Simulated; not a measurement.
**AlGeH5 (singlet): wB97M-V, HSE06 over a scan of the distance Ge1–Al2, cc-pVDZ**

Aim: run AlGeH5 (singlet) with these functionals over a scan of the distance Ge1–Al2, and hold them against the top wave-function level at the same points.

The runs use an electronic-structure code, Gaussian basis; cc-pVDZ, all electrons in the functionals.

To be run: wB97M-V, HSE06, at 1.938 Å; 2.286 Å; 2.479 Å; 2.690 Å; 2.982 Å; 3.438 Å; 4.053 Å; 4.687 Å; 5.478 Å; 6.667 Å; 8.244 Å.

19 further runs of the same task are left out: 2 for a mislabelled method, 11 that didn't finish, 6 set aside as unsound or not needed.

**1. What is computed**

The geometry derives from a PBE0/def2-TZVP stationary point (not a proven minimum). One bond is set to the value named and the two fragments are kept rigid. No spin-orbit coupling is included. The filled d shell of Ge may be among the frozen orbitals whatever the setting's name suggests; the logs give the count.

7 atoms, charge 0, spin multiplicity 1.

Atoms are counted from 1 here; the program's logs count them from 0.

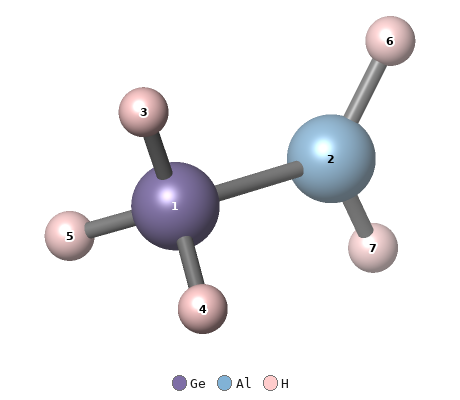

The geometry (germanium purple, aluminium light blue, hydrogen pink); atoms are numbered from 1 in the order of the file.

No dispersion term is added; wB97M-V holds VV10 nonlocal correlation. HSE06 is the plane-wave form.

The geometry shown and the zero of energy belong to the point 2.479 Å. The yardstick, RCCSDT(Q), and other wave-function levels (R restricted, U unrestricted, valence and pair active spaces) come from earlier runs.

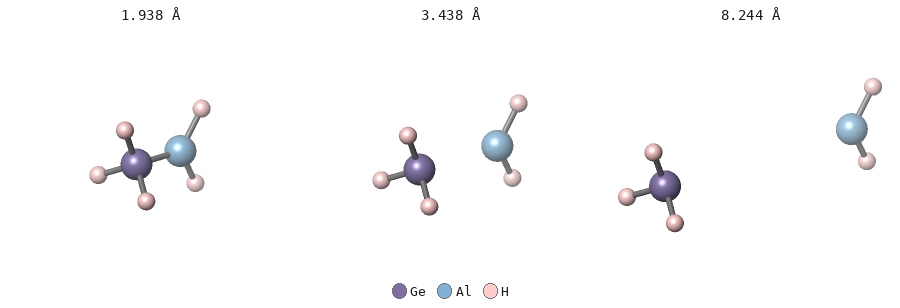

Three points of the scan; sticks are drawn by distance.

**2. wB97M-V, 1.938 Å**

Input file in.yaml:

```yaml
crystal:
  periodic: [false, false, false]
  atoms:
    - {symbol: Ge, position_ang: [0.000000, 0.000907, 0.535572]}
    - {symbol: Al, position_ang: [0.000000, 0.001005, -1.402428]}
    - {symbol: H, position_ang: [0.000000, 1.409033, 1.160506]}
    - {symbol: H, position_ang: [1.232737, -0.738743, 1.096643]}
    - {symbol: H, position_ang: [-1.232737, -0.738743, 1.096643]}
    - {symbol: H, position_ang: [0.000000, 1.358155, -2.226457]}
    - {symbol: H, position_ang: [0.000000, -1.381934, -2.183186]}
basis:
  gaussian: {orbitals: cc-pVDZ}
hamiltonian: {xc: {name: wB97M-V}}
output: {forces: true, orbitals: {seedname: orbitals}}
```

On the command line:

```bash
$ dft run in.yaml --threads 1 --pin off --events-out ev --progress --plain --max-ram 2393MiB
```

Log (excerpt; [...] marks lines left out):

```text
Functional definition: wB97M-V
  name "wB97M-V"
  cite "Mardirossian & Head-Gordon, J. Chem. Phys. 144, 214110 (2016) doi:10.1063/1.4952647"
  cite "Becke, J. Chem. Phys. 107, 8554 (1997) doi:10.1063/1.475007"
  cite "Vydrov & Van Voorhis, J. Chem. Phys. 133, 244103 (2010) doi:10.1063/1.3521275"
  # Of w^i u^j: cxij and so on, Table III.
[...]
  gx(w, u) = 1 - cx + cx01*u + cx10*w
  gss(w, u) = css00 + css04*u^4 + css10*w + css20*w^2 + css43*w^4*u^3
  gos(w, u) = cos00 + cos10*w + (cos20 + cos21*u)*w^2 + (cos60 + cos61*u)*w^6
[...]
      + integral(e_c_pw_mod_opposite_spin*gos(b97_w_opposite, b97_u_opposite)) + vv10(b, c)
719 factors; integrals over basis functions are off by at most 8.8e-4 eV
[...]
Total energy: -63188.45365187 eV, -2322.1328410340 hartree
Atom 0 at     0.000000     0.000907     0.535572 Å, force    -0.000000     0.161594    11.431212 eV/Å
Atom 1 at     0.000000     0.001005    -1.402428 Å, force     0.000000    -0.028330   -11.506970 eV/Å
Atom 2 at     0.000000     1.409033     1.160506 Å, force    -0.000000    -0.099664     0.180516 eV/Å
Atom 3 at     1.232737    -0.738743     1.096643 Å, force    -0.066089    -0.004180     0.106524 eV/Å
Atom 4 at    -1.232737    -0.738743     1.096643 Å, force     0.066089    -0.004180     0.106524 eV/Å
Atom 5 at     0.000000     1.358155    -2.226457 Å, force    -0.000000     0.010156    -0.174755 eV/Å
Atom 6 at     0.000000    -1.381934    -2.183186 Å, force    -0.000000    -0.035396    -0.143051 eV/Å
Dipole moment:     0.000000    -0.001929     0.068901 e Å
```

Run time: 3.5 s. Hardware: 1 thread of AMD EPYC 9R45, shared host.

**3. wB97M-V, 2.286 Å**

Input file in.yaml:

```yaml
crystal:
  periodic: [false, false, false]
  atoms:
    - {symbol: Ge, position_ang: [0.000000, 0.000902, 0.631988]}
    - {symbol: Al, position_ang: [0.000000, 0.001018, -1.654012]}
    - {symbol: H, position_ang: [0.000000, 1.409028, 1.256922]}
    - {symbol: H, position_ang: [1.232737, -0.738748, 1.193059]}
    - {symbol: H, position_ang: [-1.232737, -0.738748, 1.193059]}
    - {symbol: H, position_ang: [0.000000, 1.358168, -2.478041]}
    - {symbol: H, position_ang: [0.000000, -1.381921, -2.434770]}
basis:
  gaussian: {orbitals: cc-pVDZ}
hamiltonian: {xc: {name: wB97M-V}}
output: {orbitals: {seedname: orbitals}}
```

Same command.

Log (excerpt; [...] marks lines left out):

```text
Functional definition: wB97M-V
  name "wB97M-V"
  cite "Mardirossian & Head-Gordon, J. Chem. Phys. 144, 214110 (2016) doi:10.1063/1.4952647"
  cite "Becke, J. Chem. Phys. 107, 8554 (1997) doi:10.1063/1.475007"
  cite "Vydrov & Van Voorhis, J. Chem. Phys. 133, 244103 (2010) doi:10.1063/1.3521275"
  # Of w^i u^j: cxij and so on, Table III.
[...]
  gx(w, u) = 1 - cx + cx01*u + cx10*w
[...]
721 factors; integrals over basis functions are off by at most 9.5e-4 eV
244 factors; integrals over basis functions are off by at most 7.1e-6 eV
[...]
mean field -63190.58433718 eV, -2322.2111422748 hartree, gradient 1.0e-5 eV, S^2 0.000000; 0 other end points of the search recorded, 0 dependent functions left out
reference -63190.58438839 eV, -2322.2111441567 hartree; 25, 25 occupied and 45, 45 virtual orbitals, 721 factors
Total energy: -63190.58438839 eV, -2322.2111441567 hartree
```

It took 2.9 s on 1 thread of AMD EPYC 9R45, shared host.

**4. wB97M-V, 2.479 Å**

Input file in.yaml:

```yaml
crystal:
  periodic: [false, false, false]
  atoms:
    - {symbol: Ge, position_ang: [0.000000, 0.000899, 0.685381]}
    - {symbol: Al, position_ang: [0.000000, 0.001025, -1.793332]}
    - {symbol: H, position_ang: [0.000000, 1.409025, 1.310315]}
    - {symbol: H, position_ang: [1.232737, -0.738751, 1.246452]}
    - {symbol: H, position_ang: [-1.232737, -0.738751, 1.246452]}
    - {symbol: H, position_ang: [0.000000, 1.358175, -2.617361]}
    - {symbol: H, position_ang: [0.000000, -1.381914, -2.574090]}
basis:
  gaussian: {orbitals: cc-pVDZ}
hamiltonian: {xc: {name: wB97M-V}}
output: {orbitals: {seedname: orbitals}}
```

Launched as before.

Log (excerpt; [...] marks lines left out):

```text
Functional definition: wB97M-V
  name "wB97M-V"
  cite "Mardirossian & Head-Gordon, J. Chem. Phys. 144, 214110 (2016) doi:10.1063/1.4952647"
  cite "Becke, J. Chem. Phys. 107, 8554 (1997) doi:10.1063/1.475007"
  cite "Vydrov & Van Voorhis, J. Chem. Phys. 133, 244103 (2010) doi:10.1063/1.3521275"
  # Of w^i u^j: cxij and so on, Table III.
[...]
  gx(w, u) = 1 - cx + cx01*u + cx10*w
[...]
721 factors; integrals over basis functions are off by at most 9.8e-4 eV
244 factors; integrals over basis functions are off by at most 7.9e-6 eV
[...]
mean field -63190.75795639 eV, -2322.2175226632 hartree, gradient 4.1e-5 eV, S^2 0.000000; 0 other end points of the search recorded, 0 dependent functions left out
reference -63190.75800824 eV, -2322.2175245688 hartree; 25, 25 occupied and 45, 45 virtual orbitals, 721 factors
Total energy: -63190.75800824 eV, -2322.2175245688 hartree
```

It took 3.1 s on 1 thread of AMD EPYC 9R45, shared host.

**5. wB97M-V, 2.690 Å**

Input file in.yaml:

```yaml
crystal:
  periodic: [false, false, false]
  atoms:
    - {symbol: Ge, position_ang: [0.000000, 0.000896, 0.743920]}
    - {symbol: Al, position_ang: [0.000000, 0.001033, -1.946080]}
    - {symbol: H, position_ang: [0.000000, 1.409022, 1.368854]}
    - {symbol: H, position_ang: [1.232737, -0.738754, 1.304991]}
    - {symbol: H, position_ang: [-1.232737, -0.738754, 1.304991]}
    - {symbol: H, position_ang: [0.000000, 1.358183, -2.770109]}
    - {symbol: H, position_ang: [0.000000, -1.381906, -2.726838]}
basis:
  gaussian: {orbitals: cc-pVDZ}
hamiltonian: {xc: {name: wB97M-V}}
output: {orbitals: {seedname: orbitals}}
```

Same command.

Log (excerpt; [...] marks lines left out):

```text
Functional definition: wB97M-V
  name "wB97M-V"
  cite "Mardirossian & Head-Gordon, J. Chem. Phys. 144, 214110 (2016) doi:10.1063/1.4952647"
  cite "Becke, J. Chem. Phys. 107, 8554 (1997) doi:10.1063/1.475007"
  cite "Vydrov & Van Voorhis, J. Chem. Phys. 133, 244103 (2010) doi:10.1063/1.3521275"
  # Of w^i u^j: cxij and so on, Table III.
[...]
  gx(w, u) = 1 - cx + cx01*u + cx10*w
[...]
721 factors; integrals over basis functions are off by at most 1.0e-3 eV
245 factors; integrals over basis functions are off by at most 7.9e-6 eV
[...]
mean field -63190.59109212 eV, -2322.2113905143 hartree, gradient 4.1e-5 eV, S^2 0.000000; 0 other end points of the search recorded, 0 dependent functions left out
reference -63190.59114461 eV, -2322.2113924435 hartree; 25, 25 occupied and 45, 45 virtual orbitals, 721 factors
Total energy: -63190.59114461 eV, -2322.2113924435 hartree
```

Run time: 3.1 s. Hardware: 1 thread of AMD EPYC 9R45, shared host.

From 2.479 Å: +0.167 eV.

**6. wB97M-V, 2.982 Å**

Input file in.yaml:

```yaml
crystal:
  periodic: [false, false, false]
  atoms:
    - {symbol: Ge, position_ang: [0.000000, 0.000892, 0.824822]}
    - {symbol: Al, position_ang: [0.000000, 0.001043, -2.157178]}
    - {symbol: H, position_ang: [0.000000, 1.409018, 1.449756]}
    - {symbol: H, position_ang: [1.232737, -0.738758, 1.385893]}
    - {symbol: H, position_ang: [-1.232737, -0.738758, 1.385893]}
    - {symbol: H, position_ang: [0.000000, 1.358193, -2.981207]}
    - {symbol: H, position_ang: [0.000000, -1.381896, -2.937936]}
basis:
  gaussian: {orbitals: cc-pVDZ}
hamiltonian: {xc: {name: wB97M-V}}
output: {orbitals: {seedname: orbitals}}
```

The command is unchanged.

Log (excerpt; [...] marks lines left out):

```text
Functional definition: wB97M-V
  name "wB97M-V"
  cite "Mardirossian & Head-Gordon, J. Chem. Phys. 144, 214110 (2016) doi:10.1063/1.4952647"
  cite "Becke, J. Chem. Phys. 107, 8554 (1997) doi:10.1063/1.475007"
  cite "Vydrov & Van Voorhis, J. Chem. Phys. 133, 244103 (2010) doi:10.1063/1.3521275"
  # Of w^i u^j: cxij and so on, Table III.
[...]
  gx(w, u) = 1 - cx + cx01*u + cx10*w
[...]
721 factors; integrals over basis functions are off by at most 1.0e-3 eV
245 factors; integrals over basis functions are off by at most 8.3e-6 eV
[...]
mean field -63190.08305351 eV, -2322.1927204398 hartree, gradient 4.1e-5 eV, S^2 0.000000; 0 other end points of the search recorded, 0 dependent functions left out
reference -63190.08310679 eV, -2322.1927223977 hartree; 25, 25 occupied and 45, 45 virtual orbitals, 721 factors
Total energy: -63190.08310679 eV, -2322.1927223977 hartree
```

Run time: 3.1 s. Hardware: 1 thread of AMD EPYC 9R45, shared host.

From 2.479 Å: +0.675 eV.

**7. wB97M-V, 3.438 Å**

Input file in.yaml:

```yaml
crystal:
  periodic: [false, false, false]
  atoms:
    - {symbol: Ge, position_ang: [0.000000, 0.000885, 0.951161]}
    - {symbol: Al, position_ang: [0.000000, 0.001060, -2.486839]}
    - {symbol: H, position_ang: [0.000000, 1.409011, 1.576095]}
    - {symbol: H, position_ang: [1.232737, -0.738765, 1.512232]}
    - {symbol: H, position_ang: [-1.232737, -0.738765, 1.512232]}
    - {symbol: H, position_ang: [0.000000, 1.358210, -3.310868]}
    - {symbol: H, position_ang: [0.000000, -1.381879, -3.267597]}
basis:
  gaussian: {orbitals: cc-pVDZ}
magnetization: {spin_polarized: true, initial_magnetization: 0}
hamiltonian: {xc: {name: wB97M-V}}
output: {orbitals: {seedname: orbitals}}
```

The command is unchanged.

Log (excerpt; [...] marks lines left out):

```text
Functional definition: wB97M-V
  name "wB97M-V"
  cite "Mardirossian & Head-Gordon, J. Chem. Phys. 144, 214110 (2016) doi:10.1063/1.4952647"
  cite "Becke, J. Chem. Phys. 107, 8554 (1997) doi:10.1063/1.475007"
  cite "Vydrov & Van Voorhis, J. Chem. Phys. 133, 244103 (2010) doi:10.1063/1.3521275"
  # Of w^i u^j: cxij and so on, Table III.
[...]
  gx(w, u) = 1 - cx + cx01*u + cx10*w
[...]
721 factors; integrals over basis functions are off by at most 1.0e-3 eV
247 factors; integrals over basis functions are off by at most 8.7e-6 eV
[...]
mean field -63189.13085396 eV, -2322.1577277516 hartree, gradient 2.1e-5 eV, S^2 0.000000; 1 other end points of the search recorded, 0 dependent functions left out
reference -63189.13090812 eV, -2322.1577297422 hartree; 25, 25 occupied and 45, 45 virtual orbitals, 721 factors
Total energy: -63189.13090812 eV, -2322.1577297422 hartree
```

It took 5.5 s on 1 thread of AMD EPYC 9R45, shared host; peak memory 0.34 GiB.

From the report: ⟨S²⟩ of the determinant 0.000 (pure singlet: 0.00).

From 2.479 Å: +1.627 eV.

**8. wB97M-V, 4.053 Å**

Input file in.yaml:

```yaml
crystal:
  periodic: [false, false, false]
  atoms:
    - {symbol: Ge, position_ang: [0.000000, 0.000877, 1.121553]}
    - {symbol: Al, position_ang: [0.000000, 0.001083, -2.931447]}
    - {symbol: H, position_ang: [0.000000, 1.409003, 1.746487]}
    - {symbol: H, position_ang: [1.232737, -0.738773, 1.682624]}
    - {symbol: H, position_ang: [-1.232737, -0.738773, 1.682624]}
    - {symbol: H, position_ang: [0.000000, 1.358233, -3.755476]}
    - {symbol: H, position_ang: [0.000000, -1.381856, -3.712205]}
basis:
  gaussian: {orbitals: cc-pVDZ}
magnetization: {spin_polarized: true, initial_magnetization: 0}
hamiltonian: {xc: {name: wB97M-V}}
output: {orbitals: {seedname: orbitals}}
```

Same command.

Log (excerpt; [...] marks lines left out):

```text
Functional definition: wB97M-V
  name "wB97M-V"
  cite "Mardirossian & Head-Gordon, J. Chem. Phys. 144, 214110 (2016) doi:10.1063/1.4952647"
  cite "Becke, J. Chem. Phys. 107, 8554 (1997) doi:10.1063/1.475007"
  cite "Vydrov & Van Voorhis, J. Chem. Phys. 133, 244103 (2010) doi:10.1063/1.3521275"
  # Of w^i u^j: cxij and so on, Table III.
[...]
  gx(w, u) = 1 - cx + cx01*u + cx10*w
[...]
721 factors; integrals over basis functions are off by at most 1.1e-3 eV
248 factors; integrals over basis functions are off by at most 1.2e-5 eV
[...]
mean field -63188.12043822 eV, -2322.1205956581 hartree, gradient 1.7e-5 eV, S^2 0.523025; 4 other end points of the search recorded, 0 dependent functions left out
reference -63188.12049368 eV, -2322.1205976962 hartree; 25, 25 occupied and 45, 45 virtual orbitals, 721 factors
Total energy: -63188.12049368 eV, -2322.1205976962 hartree
```

It took 13 s on 1 thread of AMD EPYC 9R45, shared host; peak memory 0.34 GiB.

From the report: ⟨S²⟩ of the determinant 0.523 (pure singlet: 0.00). The determinant is far from a pure spin state, so its energy mixes those of several spin states (harmless only where they are near-degenerate, as at dissociation).

From 2.479 Å: +2.638 eV.

**9. wB97M-V, 4.687 Å**

Input file in.yaml:

```yaml
crystal:
  periodic: [false, false, false]
  atoms:
    - {symbol: Ge, position_ang: [0.000000, 0.000868, 1.297209]}
    - {symbol: Al, position_ang: [0.000000, 0.001106, -3.389791]}
    - {symbol: H, position_ang: [0.000000, 1.408994, 1.922143]}
    - {symbol: H, position_ang: [1.232737, -0.738782, 1.858280]}
    - {symbol: H, position_ang: [-1.232737, -0.738782, 1.858280]}
    - {symbol: H, position_ang: [0.000000, 1.358256, -4.213820]}
    - {symbol: H, position_ang: [0.000000, -1.381833, -4.170549]}
basis:
  gaussian: {orbitals: cc-pVDZ}
magnetization: {spin_polarized: true, initial_magnetization: 0}
hamiltonian: {xc: {name: wB97M-V}}
output: {orbitals: {seedname: orbitals}}
```

Same command.

Log (excerpt; [...] marks lines left out):

```text
Functional definition: wB97M-V
  name "wB97M-V"
  cite "Mardirossian & Head-Gordon, J. Chem. Phys. 144, 214110 (2016) doi:10.1063/1.4952647"
  cite "Becke, J. Chem. Phys. 107, 8554 (1997) doi:10.1063/1.475007"
  cite "Vydrov & Van Voorhis, J. Chem. Phys. 133, 244103 (2010) doi:10.1063/1.3521275"
  # Of w^i u^j: cxij and so on, Table III.
[...]
  gx(w, u) = 1 - cx + cx01*u + cx10*w
[...]
721 factors; integrals over basis functions are off by at most 1.1e-3 eV
248 factors; integrals over basis functions are off by at most 1.6e-5 eV
[...]
mean field -63187.79687320 eV, -2322.1087048630 hartree, gradient 9.2e-6 eV, S^2 0.878449; 3 other end points of the search recorded, 0 dependent functions left out
reference -63187.79693084 eV, -2322.1087069812 hartree; 25, 25 occupied and 45, 45 virtual orbitals, 721 factors
Total energy: -63187.79693084 eV, -2322.1087069812 hartree
```

Run time: 13 s. Hardware: 1 thread of AMD EPYC 9R45, shared host; peak memory 0.36 GiB.

From the report: ⟨S²⟩ of the determinant 0.878 (pure singlet: 0.00). The determinant is far from a pure spin state, so its energy mixes those of several spin states (harmless only where they are near-degenerate, as at dissociation).

From 2.479 Å: +2.961 eV.

(Continued in part 2 of 3.)
